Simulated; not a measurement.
# Molecular dynamics of C₄H₅FSi (part 1 of 2)

System: C₄H₅FSi.
Method: RKS revPBE-d3bj/def2-SVP.

The geometry comes from this level: PBE0-D4/def2-TZVP. Figures and captions count atoms from 1; the log counts them from 0 in places.

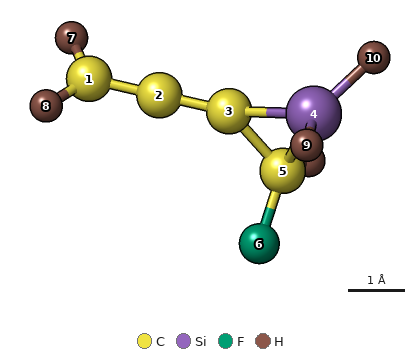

**Figure 1.** The starting structure (ball-and-stick view, seen at a tilt; atoms are numbered from 1 in the order of the input).

## Input file
```yaml
crystal:
  periodic: [false, false, false]
  atoms:
    - {symbol: C, position_ang: [-1.816609, -0.760490, 1.565351]}
    - {symbol: C, position_ang: [-0.835774, -0.466789, 0.762821]}
    - {symbol: C, position_ang: [0.123472, -0.176349, -0.049753]}
    - {symbol: Si, position_ang: [0.792423, 0.068325, -1.731393]}
    - {symbol: C, position_ang: [1.317534, 0.735944, -0.059154]}
    - {symbol: F, position_ang: [1.123344, 2.032179, 0.339533]}
    - {symbol: H, position_ang: [-1.771159, -1.634596, 2.205927]}
    - {symbol: H, position_ang: [-2.701134, -0.135082, 1.619141]}
    - {symbol: H, position_ang: [0.013646, 0.929138, -2.645050]}
    - {symbol: H, position_ang: [1.607740, -0.973400, -2.396111]}
    - {symbol: H, position_ang: [2.211918, 0.324020, 0.409288]}
basis:
  gaussian: {orbitals: def2-SVP}
hamiltonian: {xc: {name: revPBE}, dispersion: d3bj}
md: {timestep: 0.5 fs, n_steps: 30, ensemble: nvt_langevin, temperature: 300, initial_velocities: maxwell_boltzmann, friction: 0.01, seed: 643}
```

Run on 4 threads of AMD EPYC, 15 GiB of memory available, shared host.

Command:
```bash
dft run in.yaml --threads 4 --pin off --events-out ev --progress --plain --max-ram 10444MiB
```

## What the program printed
```
Functional definition: revPBE
  name "revPBE"
  cite "Zhang & Yang, Phys. Rev. Lett. 80, 890 (1998) doi:10.1103/PhysRevLett.80.890"
  cite "Perdew, Burke & Ernzerhof, Phys. Rev. Lett. 77, 3865 (1996) doi:10.1103/PhysRevLett.77.3865"
  parameter kappa = 1.245
  parameter beta = 0.06672455060314922
  exchange = pbe_x(kappa = kappa, mu = beta*pi^2/3)
  correlation = pbe_c(beta = beta)
1266 factors; their error is unknown
mean field evaluation 1: about -14799.8899 eV, gradient 5.7e1 eV
mean field evaluation 2: about -14780.7544 eV, gradient 9.4e1 eV
mean field evaluation 4: about -14808.8765 eV, gradient 1.2e1 eV
mean field evaluation 8: about -14809.2307 eV, gradient 3.2e-1 eV
mean field evaluation 16: about -14809.1501 eV, gradient 3.2e-3 eV
mean field -14809.15012467 eV, -544.2262290793 hartree, gradient 1.4e-5 eV, S^2 0.000000; 0 other end points of the search recorded, 0 dependent functions left out
the calculation of the forces begins
reference -14809.15016983 eV, -544.2262307389 hartree; 26, 26 occupied and 87, 87 virtual orbitals, 1266 factors
md step     0: t =     0.00 fs  T =   272.7 K  F+E_penalty+E_count = -14809.73688073 eV  E_kin = 0.387780 eV  (31 SCF iters)
these checks for a lower state are left out or cut short: starts, cluster_reference, orbital_swaps, neighbouring_geometries, increment
1266 factors; their error is unknown
mean field -14809.14941633 eV, -544.2262030483 hartree, gradient 2.6e-5 eV, S^2 0.000000; 0 other end points of the search recorded, 0 dependent functions left out
the calculation of the forces begins
reference -14809.14946154 eV, -544.2262047096 hartree; 26, 26 occupied and 87, 87 virtual orbitals, 1266 factors
md step     1: t =     0.50 fs  T =   269.6 K  F+E_penalty+E_count = -14809.73550356 eV  E_kin = 0.383282 eV  (32 SCF iters)
[... from here on the SCF iterations and repeated set-up lines of each step are left out, up to the last step ...]
md step     2: t =     1.00 fs  T =   271.5 K  F+E_penalty+E_count = -14809.72541380 eV  E_kin = 0.385991 eV  (32 SCF iters)
md step     3: t =     1.50 fs  T =   253.2 K  F+E_penalty+E_count = -14809.71098930 eV  E_kin = 0.359956 eV  (31 SCF iters)
md step     4: t =     2.00 fs  T =   250.5 K  F+E_penalty+E_count = -14809.69744746 eV  E_kin = 0.356195 eV  (33 SCF iters)
md step     5: t =     2.50 fs  T =   241.2 K  F+E_penalty+E_count = -14809.68456472 eV  E_kin = 0.342924 eV  (33 SCF iters)
md step     6: t =     3.00 fs  T =   228.9 K  F+E_penalty+E_count = -14809.67073327 eV  E_kin = 0.325397 eV  (33 SCF iters)
md step     7: t =     3.50 fs  T =   218.1 K  F+E_penalty+E_count = -14809.65794060 eV  E_kin = 0.310134 eV  (34 SCF iters)
md step     8: t =     4.00 fs  T =   217.8 K  F+E_penalty+E_count = -14809.64632303 eV  E_kin = 0.309702 eV  (34 SCF iters)
md step     9: t =     4.50 fs  T =   210.4 K  F+E_penalty+E_count = -14809.63334004 eV  E_kin = 0.299158 eV  (34 SCF iters)
md step    10: t =     5.00 fs  T =   210.4 K  F+E_penalty+E_count = -14809.62014268 eV  E_kin = 0.299105 eV  (34 SCF iters)
md step    11: t =     5.50 fs  T =   206.9 K  F+E_penalty+E_count = -14809.60897147 eV  E_kin = 0.294174 eV  (33 SCF iters)
md step    12: t =     6.00 fs  T =   186.9 K  F+E_penalty+E_count = -14809.60200961 eV  E_kin = 0.265734 eV  (34 SCF iters)
md step    13: t =     6.50 fs  T =   180.8 K  F+E_penalty+E_count = -14809.60076227 eV  E_kin = 0.257134 eV  (33 SCF iters)
md step    14: t =     7.00 fs  T =   187.2 K  F+E_penalty+E_count = -14809.60435760 eV  E_kin = 0.266216 eV  (34 SCF iters)
md step    15: t =     7.50 fs  T =   192.7 K  F+E_penalty+E_count = -14809.61210580 eV  E_kin = 0.274039 eV  (34 SCF iters)
md step    16: t =     8.00 fs  T =   202.9 K  F+E_penalty+E_count = -14809.62138967 eV  E_kin = 0.288452 eV  (33 SCF iters)
md step    17: t =     8.50 fs  T =   216.6 K  F+E_penalty+E_count = -14809.63082763 eV  E_kin = 0.308037 eV  (34 SCF iters)
md step    18: t =     9.00 fs  T =   220.8 K  F+E_penalty+E_count = -14809.63902682 eV  E_kin = 0.314008 eV  (33 SCF iters)
md step    19: t =     9.50 fs  T =   227.6 K  F+E_penalty+E_count = -14809.64373081 eV  E_kin = 0.323570 eV  (34 SCF iters)
md step    20: t =    10.00 fs  T =   229.9 K  F+E_penalty+E_count = -14809.64417829 eV  E_kin = 0.326824 eV  (34 SCF iters)
md step    21: t =    10.50 fs  T =   222.4 K  F+E_penalty+E_count = -14809.63871318 eV  E_kin = 0.316271 eV  (34 SCF iters)
md step    22: t =    11.00 fs  T =   183.6 K  F+E_penalty+E_count = -14809.62829918 eV  E_kin = 0.261018 eV  (33 SCF iters)
md step    23: t =    11.50 fs  T =   163.9 K  F+E_penalty+E_count = -14809.61746637 eV  E_kin = 0.233083 eV  (33 SCF iters)
md step    24: t =    12.00 fs  T =   159.1 K  F+E_penalty+E_count = -14809.60861693 eV  E_kin = 0.226263 eV  (33 SCF iters)
md step    25: t =    12.50 fs  T =   162.1 K  F+E_penalty+E_count = -14809.60371682 eV  E_kin = 0.230415 eV  (33 SCF iters)
md step    26: t =    13.00 fs  T =   171.6 K  F+E_penalty+E_count = -14809.60375536 eV  E_kin = 0.244017 eV  (34 SCF iters)
md step    27: t =    13.50 fs  T =   166.0 K  F+E_penalty+E_count = -14809.61055700 eV  E_kin = 0.235974 eV  (34 SCF iters)
md step    28: t =    14.00 fs  T =   169.7 K  F+E_penalty+E_count = -14809.62444779 eV  E_kin = 0.241252 eV  (34 SCF iters)
md step    29: t =    14.50 fs  T =   206.0 K  F+E_penalty+E_count = -14809.64254486 eV  E_kin = 0.292852 eV  (35 SCF iters)
these checks for a lower state are left out or cut short: starts, cluster_reference, orbital_swaps, neighbouring_geometries, increment
1266 factors; their error is unknown
mean field -14809.08367268 eV, -544.2237870137 hartree, gradient 8.9e-6 eV, S^2 0.000000; 0 other end points of the search recorded, 0 dependent functions left out
the calculation of the forces begins
reference -14809.08371816 eV, -544.2237886850 hartree; 26, 26 occupied and 87, 87 virtual orbitals, 1266 factors
1266 factors; their error is unknown
mean field evaluation 256: about -14809.0837 eV, gradient 2.1e-5 eV
mean field -14809.08367268 eV, -544.2237870137 hartree, gradient 2.1e-5 eV, S^2 0.000000; 1 other end points of the search recorded, 0 dependent functions left out
the calculation of the forces begins
reference -14809.08371816 eV, -544.2237886850 hartree; 26, 26 occupied and 87, 87 virtual orbitals, 1266 factors
md step    30: t =    15.00 fs  T =   212.0 K  F+E_penalty+E_count = -14809.65900539 eV  E_kin = 0.301432 eV  (33 SCF iters)
```

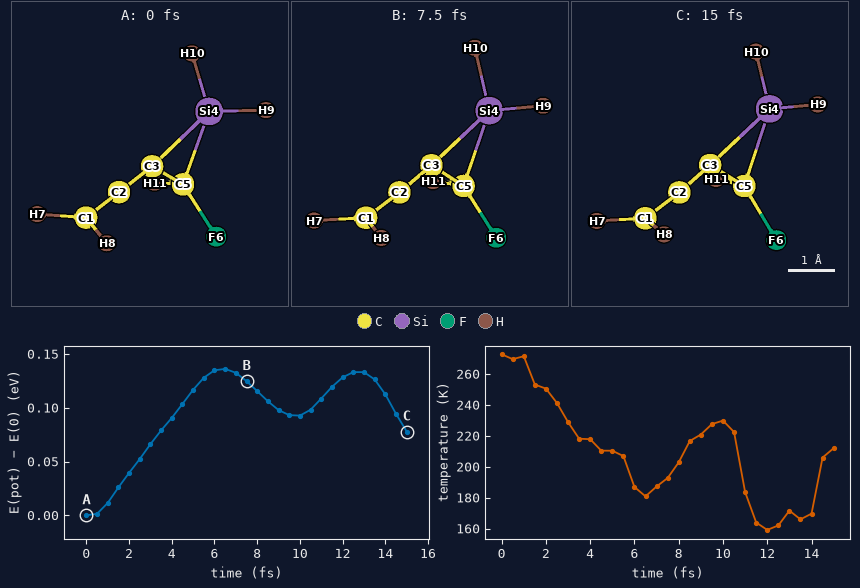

**Figure 2.** Frames of the molecular dynamics (ball-and-stick, seen at a tilt) above the curves, on which the letters mark them. The trajectory kept here has 31 frames over 15 fs. The temperature starts at 273 K, ranges from 159 to 273 K and averages 194 K over the second half. The potential energy ends 0.078 eV above its first value. After an unweighted best fit of the last frame on the first, the root-mean-square displacement is 0.15 Å, and H8 has moved furthest (0.27 Å).

```
Total energy: -14809.65905087 eV, -544.2449317721 hartree
Atom 0 at    -1.851696    -0.770373     1.594983 Å, force     0.341273     0.753273    -1.265948 eV/Å
Atom 1 at    -0.830452    -0.454966     0.774543 Å, force    -1.022038    -0.347026     0.492532 eV/Å
Atom 2 at     0.188388    -0.217170    -0.026657 Å, force    -0.113442     0.380758     0.617333 eV/Å
Atom 3 at     0.810422     0.045518    -1.769282 Å, force    -0.382868     0.494177     0.794966 eV/Å
Atom 4 at     1.315761     0.792590    -0.040518 Å, force     0.495700    -0.257624    -0.290983 eV/Å
Atom 5 at     1.175368     2.102331     0.410786 Å, force    -0.082451    -0.694488    -0.206816 eV/Å
Atom 6 at    -1.657055    -1.531842     2.354313 Å, force    -0.165759    -0.303064     0.287025 eV/Å
Atom 7 at    -2.896640    -0.337674     1.495901 Å, force     1.017669    -0.221045     0.172324 eV/Å
Atom 8 at    -0.221537     0.679466    -2.640025 Å, force     0.024810     0.154946    -0.037855 eV/Å
Atom 9 at     1.656152    -0.921976    -2.463087 Å, force     0.494789    -0.477197    -0.313729 eV/Å
Atom 10 at     2.277730     0.318210     0.345752 Å, force    -0.607682     0.517290    -0.248849 eV/Å
Dipole moment:     0.017039    -0.236760    -0.195340 e Å
```

## Trajectory as extended XYZ (Å, eV, eV/Å), 19 of the 31 frames kept, from step=0 to step=30
```
11
Properties=species:S:1:pos:R:3:forces:R:3 step=0 time_fs=0.0 energy=-14809.73688 temperature=272.7
C    -1.8166   -0.7605    1.5654   -0.5044  -0.1511   0.4263
C    -0.8358   -0.4668    0.7628   -0.0977  -0.0470   0.0209
C     0.1235   -0.1763   -0.0498    0.6401  -0.0150  -0.3363
Si    0.7924    0.0683   -1.7314    0.1146  -0.0619  -0.6761
C     1.3175    0.7359   -0.0592   -0.0934   0.2390   0.0696
F     1.1233    2.0322    0.3395   -0.0548   0.5658   0.1355
H    -1.7712   -1.6346    2.2059   -0.0149  -0.5231   0.3973
H    -2.7011   -0.1351    1.6191   -0.5491   0.3590   0.0698
H     0.0136    0.9291   -2.6450   -0.1881   0.1954  -0.2006
H     1.6077   -0.9734   -2.3961    0.1755  -0.2493  -0.1562
H     2.2119    0.3240    0.4093    0.5722  -0.3118   0.2499
11
Properties=species:S:1:pos:R:3:forces:R:3 step=2 time_fs=1.0 energy=-14809.72541 temperature=271.5
C    -1.8173   -0.7645    1.5648   -0.7115   0.6921  -0.0999
C    -0.8343   -0.4630    0.7627   -0.1781  -0.1013   0.0570
C     0.1304   -0.1783   -0.0505    0.3555  -0.0817  -0.1194
Si    0.7910    0.0680   -1.7323    0.4662  -0.4520  -1.0063
C     1.3130    0.7428   -0.0556    0.2406  -0.0633  -0.0084
F     1.1253    2.0319    0.3416   -0.1062   0.7685   0.2229
H    -1.7809   -1.6029    2.2179    0.1411  -1.2226   0.8661
H    -2.7271   -0.1615    1.6205   -0.2740   0.2927  -0.0516
H    -0.0081    0.9130   -2.6499   -0.1541   0.1629  -0.1394
H     1.6206   -0.9949   -2.4299   -0.1564   0.1977   0.1531
H     2.2124    0.3199    0.4120    0.3770  -0.1931   0.1259
11
Properties=species:S:1:pos:R:3:forces:R:3 step=3 time_fs=1.5 energy=-14809.71099 temperature=253.2
C    -1.8180   -0.7664    1.5647   -0.8654   0.9934  -0.2642
C    -0.8336   -0.4615    0.7632   -0.2099  -0.1232   0.0643
C     0.1340   -0.1794   -0.0507    0.2051  -0.1156  -0.0071
Si    0.7905    0.0681   -1.7329    0.5921  -0.5939  -1.1510
C     1.3108    0.7459   -0.0539    0.4526  -0.2154  -0.0102
F     1.1265    2.0323    0.3428   -0.1261   0.8422   0.2596
H    -1.7850   -1.5906    2.2273    0.2055  -1.4119   0.9999
H    -2.7430   -0.1744    1.6204   -0.0677   0.2189  -0.1123
H    -0.0192    0.9056   -2.6536   -0.1241   0.1344  -0.0938
H     1.6267   -1.0041   -2.4456   -0.2863   0.3747   0.2799
H     2.2142    0.3164    0.4148    0.2243  -0.1035   0.0347
11
Properties=species:S:1:pos:R:3:forces:R:3 step=5 time_fs=2.5 energy=-14809.68456 temperature=241.2
C    -1.8194   -0.7684    1.5640   -1.2600   1.0513  -0.1230
C    -0.8326   -0.4595    0.7643   -0.1858  -0.1256   0.0047
C     0.1413   -0.1819   -0.0507   -0.1010  -0.1865   0.2207
Si    0.7900    0.0681   -1.7344    0.7523  -0.7769  -1.4151
C     1.3074    0.7511   -0.0502    0.8467  -0.4830  -0.0081
F     1.1290    2.0339    0.3455   -0.1482   0.9286   0.3208
H    -1.7897   -1.5780    2.2536    0.2933  -1.2479   0.8467
H    -2.7775   -0.1989    1.6203    0.4059   0.0426  -0.2233
H    -0.0428    0.8917   -2.6630   -0.0311   0.0505   0.0309
H     1.6382   -1.0196   -2.4747   -0.4894   0.6527   0.4881
H     2.2192    0.3069    0.4202   -0.0826   0.0943  -0.1424
11
Properties=species:S:1:pos:R:3:forces:R:3 step=7 time_fs=3.5 energy=-14809.65794 temperature=218.1
C    -1.8216   -0.7686    1.5635   -1.5231   0.6978   0.2922
C    -0.8313   -0.4580    0.7652   -0.2129  -0.1306  -0.0134
C     0.1483   -0.1844   -0.0503   -0.3234  -0.2229   0.3976
Si    0.7902    0.0676   -1.7360    0.8037  -0.8446  -1.5636
C     1.3054    0.7566   -0.0468    1.0879  -0.7009  -0.0474
F     1.1320    2.0367    0.3491   -0.1517   0.9578   0.3644
H    -1.7909   -1.5752    2.2841    0.3401  -0.7299   0.3837
H    -2.8098   -0.2224    1.6190    0.8026  -0.0804  -0.3059
H    -0.0680    0.8757   -2.6700    0.0580  -0.0171   0.1386
H     1.6437   -1.0288   -2.4974   -0.5911   0.8045   0.6123
H     2.2227    0.2965    0.4223   -0.2903   0.2663  -0.2584
```

The run behind this (11 atoms in its input) took 14 s on 4 threads of AMD EPYC 9R45. The machine was shared, so the time is rough. The program was a development build.
